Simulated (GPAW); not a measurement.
**Collinear magnetic orders of CeNiC2 with GPAW**

A self-consistent run ends on one state, which hangs on the start. Several orders of CeNiC2 are started in GPAW and their energies compared.

Calculated with GPAW 26.7.0; PBE with U = 6 eV on Ce f; plane waves with GPAW's PAW setups, scalar-relativistic.

### Step 1. The starting structure

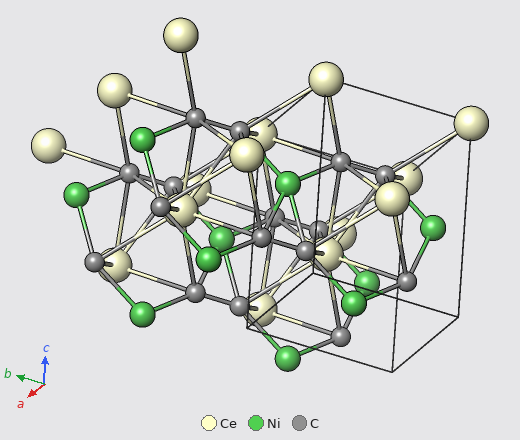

Start, viewed from a free direction; cerium light yellow, nickel green, carbon grey. 2×2×1 cells are drawn. This picture shows the conventional cell, with its axes. Some periodic images of atoms are drawn too.

The cell comes from a database of computed structures and need not be the stable phase.

### Step 2. Order 1, typed as ferro ++

Parallel moments need no larger cell; this start tests for a ferromagnetic state only. A Hubbard term is added for the open shell, at a value in common use.

order1.py reads:

```python
import json
import numpy as np
from ase import Atoms
from ase.parallel import paropen, parprint
from gpaw import GPAW

atoms = Atoms(['Ce', 'Ni', 'C', 'C'],
    cell=[[3.86306801, 0.0, 0.0],
         [0.0, 2.25448357, 3.02943323],
         [0.0, -2.25448357, 3.02943323]],
    scaled_positions=[[0.0, 0.99335559, 0.99335559],
         [0.5, 0.59890252, 0.59890252],
         [0.5, 0.44231236, 0.13702953],
         [0.5, 0.13702953, 0.44231236]],
    pbc=True,
    magmoms=[1.0, 1.0, 0.0, 0.0])
atoms.calc = GPAW(mode={'name': 'pw', 'ecut': 700},
    xc='PBE',
    kpts={'size': (12, 12, 12), 'gamma': True},
    occupations={'name': 'fermi-dirac', 'width': 0.05},
    convergence={'density': 1e-05, 'energy': 1e-05},
    maxiter=200,
    setups={'Ce': ':f,6.0'},
    symmetry={'tolerance': 1e-4},
    txt='order1.txt')
e = atoms.get_potential_energy(force_consistent=True)
res = {'free_energy': e, 'energy_sigma0': atoms.get_potential_energy(), 'fermi_energy': atoms.calc.get_fermi_level()}
res['moments'] = atoms.get_magnetic_moments().tolist()
res['total'] = atoms.get_magnetic_moment()
parprint('site moments (muB):', np.round(res['moments'], 3))
parprint(f"total moment: {res['total']:.3f} muB")
parprint(f'free energy: {e:.6f} eV')
atoms.calc.write('order1.gpw')
with paropen('results.json', 'w') as f:
    json.dump(res, f)
```

On the command line:

```bash
$ OMP_NUM_THREADS=1 mpirun -n 4 gpaw python order1.py > order1.log
```

Numbers of over 12 decimals in the logs are rounded to 6 here.

Output:

```text
site moments (muB): [ 0.933  0.017 -0.003 -0.003]
total moment: 1.010 muB
free energy: -31.391295 eV

--- order1.txt ---
Input parameters:
  mode=PW(ecut=700),
  convergence={'density': 1e-05, 'energy': 1e-05},
  kpts=MonkhorstPack(size=(12, 12, 12), gamma=True),
  maxiter=200,
  occupations=Occupations(name='fermi-dirac', width=0.05),
  setups={'Ce': ':f,6.0'},
  symmetry=Symmetry(tolerance=0.0001),
  xc=XC(name='PBE')

Diagonalizing LCAO Hamiltonian
Converting LCAO to pw mode

        Ce

            Ni

            CC

Atoms  # Å, Bohr magnetons
|   | symbol |        x |         y |        z |    initial magnetic moments |
|---|--------|----------|-----------|----------|-----------------------------|
| 0 |     Ce | 0.000000 |  0.000000 | 6.018609 | ( 0.0000,  0.0000,  1.0000) |
| 1 |     Ni | 1.931534 |  0.000000 | 3.628670 | ( 0.0000,  0.0000,  1.0000) |
| 2 |      C | 1.931534 |  0.688255 | 1.755078 | ( 0.0000,  0.0000,  0.0000) |
| 3 |      C | 1.931534 | -0.688255 | 1.755078 | ( 0.0000,  0.0000,  0.0000) |

Unit cell  # Å
| periodic |        x |         y |        z |  lengths |    angles |
|----------|----------|-----------|----------|----------|-----------|
|      yes | 3.863068 |  0.000000 | 0.000000 | 3.863068 | 73.312743 |
|      yes | 0.000000 |  2.254484 | 3.029433 | 3.776263 | 90.000000 |
|      yes | 0.000000 | -2.254484 | 3.029433 | 3.776263 | 90.000000 |

Number of symmetries: 4

BZ-sampling:
  Number of BZ points: 1728
  Number of IBZ points: 301

  Monkhorst-Pack size: [12, 12, 12]
  Monkhorst-Pack shift: [0.041667, 0.041667, 0.041667]

K-points  # in reciprocal-cell coordinates
|     |                                coordinates |     weight |
|-----|--------------------------------------------|------------|
|   0 | ( -0.00000000,  -0.00000000,  -0.00000000) | 0.00057870 |
|   1 | ( -0.00000000,   0.08333333,  -0.08333333) | 0.00115741 |
|   2 | ( -0.00000000,   0.08333333,  -0.00000000) | 0.00231481 |
|   3 | ( -0.00000000,   0.08333333,   0.08333333) | 0.00115741 |
|   4 | ( -0.00000000,   0.16666667,  -0.16666667) | 0.00115741 |
|   5 | ( -0.00000000,   0.16666667,  -0.08333333) | 0.00231481 |
|   6 | ( -0.00000000,   0.16666667,  -0.00000000) | 0.00231481 |
|   7 | ( -0.00000000,   0.16666667,   0.08333333) | 0.00231481 |
|   8 | ( -0.00000000,   0.16666667,   0.16666667) | 0.00115741 |
|   9 | ( -0.00000000,   0.25000000,  -0.25000000) | 0.00115741 |
| ... |                                            |            |
| 300 | (  0.50000000,   0.50000000,   0.50000000) | 0.00057870 |

Plane wave coefficients: 2252
Cutoff: 700.0 eV

Spin-components: 2 (collinear spins)
Bands:           27
Projectors:      24
Spin-degeneracy: 1
Datatype:        complex128

Parallelization:
  kpt:    4
  domain: 1
  band:   1

Density:
  Valence electrons: 36.0
  Components: 2
  Grid points: [24 24 24]
  Charge: 0.0  # |e|

Potential:
  Grid points: [24 24 24]

species:
  Ce:
    name:    Cerium
    Z:       58.0
    valence: 12
    core:    46
    charge:  0.0  # [|e|]
    Hubbard: {U: 6.0,  # eV
              l: 3,
              scale: True}
    compensation charges:
      type: gauss
      rc: 0.35  # [Å]
      lmax: 2
    cutoffs:
      filter: 1.17  # [Å]
      core: 2.14  # [Å]
    projectors
    | kind |    occ | energy [eV] | rcut [Å] |
    |------|--------|-------------|----------|
    |   5s |  2.000 |     -40.589 |    1.164 |
    |   6s |  2.000 |      -3.745 |    1.164 |
    |   5p |  6.000 |     -23.225 |    1.164 |
    |   6p |  0.000 |      -1.348 |    1.164 |
    |   5d |  1.000 |      -3.058 |    1.164 |
    |   4f |  1.000 |      -5.376 |    1.164 |
    |    d |        |      24.153 |    1.164 |
    |    f |        |      21.835 |    1.164 |

    Using partial waves for Ce as LCAO basis

  Ni:
    name:    Nickel
    Z:       28.0
    valence: 16
    core:    12
    charge:  0.0  # [|e|]
    compensation charges:
      type: gauss
      rc: 0.36  # [Å]
      lmax: 2
    cutoffs:
      filter: 2.14  # [Å]
      core: 1.98  # [Å]
    projectors
    | kind |    occ | energy [eV] | rcut [Å] |
    |------|--------|-------------|----------|
    |   4s |  2.000 |      -5.642 |    1.164 |
    |   3p |  6.000 |     -71.394 |    1.207 |
    |   4p |  0.000 |      -1.226 |    1.207 |
    |   3d |  8.000 |      -8.875 |    1.138 |
    |    s |        |      21.570 |    1.164 |
    |    d |        |      18.337 |    1.138 |

    Using partial waves for Ni as LCAO basis

  C:
    name:    Carbon
    Z:       6.0
    valence: 4
    core:    2
    charge:  0.0  # [|e|]
    compensation charges:
      type: gauss
      rc: 0.20  # [Å]
      lmax: 2
    cutoffs:
      filter: 1.14  # [Å]
      core: 1.14  # [Å]
    projectors
    | kind |    occ | energy [eV] | rcut [Å] |
    |------|--------|-------------|----------|
    |   2s |  2.000 |     -13.751 |    0.635 |
    |   2p |  2.000 |      -5.284 |    0.635 |
    |    s |        |      13.461 |    0.635 |
    |    p |        |      21.927 |    0.635 |
    |    d |        |       0.000 |    0.635 |

    Using partial waves for C as LCAO basis

Reference energy: -284527.577343  # eV

eigensolver:
  PPCG
  Converge bands: occupied
  niter=2

density mixing:
  MSR1-Mixer
  Pratt-step length: 0.05
  Maximum mixing coefficient: 0.75
  Old densities: 10
  SVD Regularization: 0.005
  Good broyden scale: 1.0
  Trust region scale: 1.0
  Backstep threshold: 4.0
  History deletion threshold: 6.0
  Fourier metric: weight=20.0, sigma=0.015

occupation numbers:
  Fermi-Dirac:
    width: 0.0500  # eV

poisson solver:
  ecut: 5600.0  # eV

xc functional:
  name: PBE with 2 nearest neighbor stencil

convergence criteria:
- Maximum integral of absolute [dens]ity change: 1e-05 electrons / valence electron
- Maximum [total energy] change in last 3 cyles: 1e-05 eV / valence electron
- Maximum integral of absolute [eigenst]ate change: 4e-08 eV^2 / valence electron
maximum number of iterations: 200

SCF iterations
|iter     |      energy | eigst |  dens |  magmom |
|---------|-------------|-------|-------|---------|
|iter:   1|       0s |  -31.067005 | +0.35 |       |  +1.9973|
|iter:   2|      12s |  -30.796714 | -1.23 | -0.98 |  +1.9436|
|iter:   3|      24s |  -33.210987 | -0.53 | -1.02 |  +1.5468|
|iter:   4|      35s |  -30.856032 | -0.34 | -0.96 |  +1.3798|
|iter:   5|      47s |  -30.624305 | -0.64 | -1.09 |  +1.2251|
|iter:   6|      59s |  -32.025272 | -0.80 | -1.27 |  +0.7774|
|iter:   7|      70s |  -30.564795 | -1.13 | -0.90 |  +0.8928|
|iter:   8|      82s |  -31.228978 | -2.03 | -1.59 |  +0.7755|
|iter:   9|      93s |  -31.446128 | -1.84 | -1.56 |  +0.9034|
|iter:  10|     105s |  -31.402001 | -2.36 | -1.83 |  +0.9172|
|iter:  11|     117s |  -31.389085 | -2.85 | -2.10 |  +0.9685|
|iter:  12|     128s |  -31.385871 | -3.28 | -2.37 |  +0.9826|
|iter:  13|     140s |  -31.384121 | -3.63 | -2.62 |  +0.9937|
|iter:  14|     151s |  -31.383580 | -3.97 | -2.90 |  +1.0022|
|iter:  15|     163s |  -31.383475 | -4.81 | -3.27 |  +1.0062|
|iter:  16|     174s |  -31.383470c| -5.20 | -3.62 |  +1.0093|
|iter:  17|     186s |  -31.383469c| -6.56 | -4.37 |  +1.0096|
|iter:  18|     197s |  -31.383470c| -7.22 | -4.45 |  +1.0100|
|iter:  19|     202s |  -31.383470c| -7.63c| -5.01c|  +1.0102|

Converged in 19 steps
Energy contributions relative to reference atoms: (reference = -284527.577343)

Energy contributions:
  Kinetic:          34.109761
  Coulomb:         -29.782933
  Zero:             -0.178434
  External:          0.000000
  Xc:              -35.524039
  Entropy:          -0.015650
  Spinorbit:         0.000000
  ----------------------------
  Free energy:     -31.391295
  Extrapolated:    -31.383470

dipole moment: (-24.588714, -0.000000, 33.589414)  # |e|*Ang

Total magnetic moment: (0.000000, 0.000000, 1.010190)

Local magnetic moments
|        x |        y |         z |
|----------|----------|-----------|
| 0.000000 | 0.000000 |  0.933205 |  # Ce   0
| 0.000000 | 0.000000 |  0.017443 |  # Ni   1
| 0.000000 | 0.000000 | -0.003388 |  # C    2
| 0.000000 | 0.000000 | -0.003388 |  # C    3

Fermi level: 11.240
Eigenvalues  # (at kpt = [-0.000, -0.000, -0.000])
| band index |      eig [eV] | occ [0-1] |      eig [eV] | occ [0-1] |
|------------|---------------|-----------|---------------|-----------|
|          0 |       -53.268 |     1.000 |       -53.242 |     1.000 |
|        ... |               |           |               |           |
|         10 |         6.197 |     1.000 |         6.207 |     1.000 |
|         11 |         7.386 |     1.000 |         7.398 |     1.000 |
|         12 |         7.827 |     1.000 |         7.849 |     1.000 |
|         13 |         8.260 |     1.000 |         8.569 |     1.000 |
|         14 |         8.927 |     1.000 |         8.944 |     1.000 |
|         15 |         9.205 |     1.000 |         9.474 |     1.000 |
|         16 |         9.420 |     1.000 |        10.158 |     1.000 |
|         17 |        10.151 |     1.000 |        11.521 |     0.004 |
|         18 |        11.506 |     0.005 |        11.802 |     0.000 |
|         19 |        11.752 |     0.000 |        12.633 |     0.000 |
|         20 |        13.385 |     0.000 |        14.482 |     0.000 |
|         21 |        14.335 |     0.000 |        14.525 |     0.000 |
|         22 |        14.351 |     0.000 |        14.967 |     0.000 |
|         23 |        14.611 |     0.000 |        15.131 |     0.000 |
|         24 |        14.677 |     0.000 |        15.530 |     0.000 |
|        ... |               |           |               |           |
|         26 |        15.154 |     0.000 |        16.013 |     0.000 |

No gap
No difference between direct/indirect transitions
```

The job ended after 3.7 min (4 MPI ranks of Arm Neoverse V2, shared host; peak memory 1.6 GiB).

Spin moment in the augmentation sphere by atom:

```
atom  spin moment in the augmentation sphere (μB)
 Ce1                                        0.933
 Ni2                                        0.017
  C3                                       -0.003
  C4                                       -0.003
```

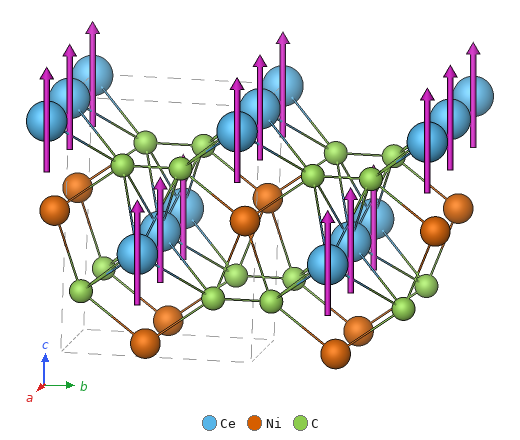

Spin moment in the augmentation sphere as arrows, the longest 0.933 μB. Up and down stand for the sign. Arrows give size and sign along the axis of quantisation, drawn up and down the page. 2×2×1 conventional cells are drawn. Some periodic images of atoms are drawn too.

Read from the output:

```yaml
magnetization: 1.010 μB
final_state: ferromagnetic
```

The moments seeded on 1 Ni atom fell under 0.15 μB.

After 19 cycles the largest moment stands at 0.933 μB.

(Continued in part 2 of 2.)

[Logs and program files are shortened in this print: banners, set-up blocks, solver, clock and traceback lines can be left out without a mark of their own.]

[Logs are printed without paths, hosts, clocks, repeated set-up lines and the standing remarks that a program may print on its own settings, such as how far it seeks lower states.]

[Hosts, paths, dates, database ids (printed as entryN), source tags and the programs' standing remarks are cut or masked in the printed files.]

[Where a cell is said to come from a database of computed structures, the database is the Materials Project.]
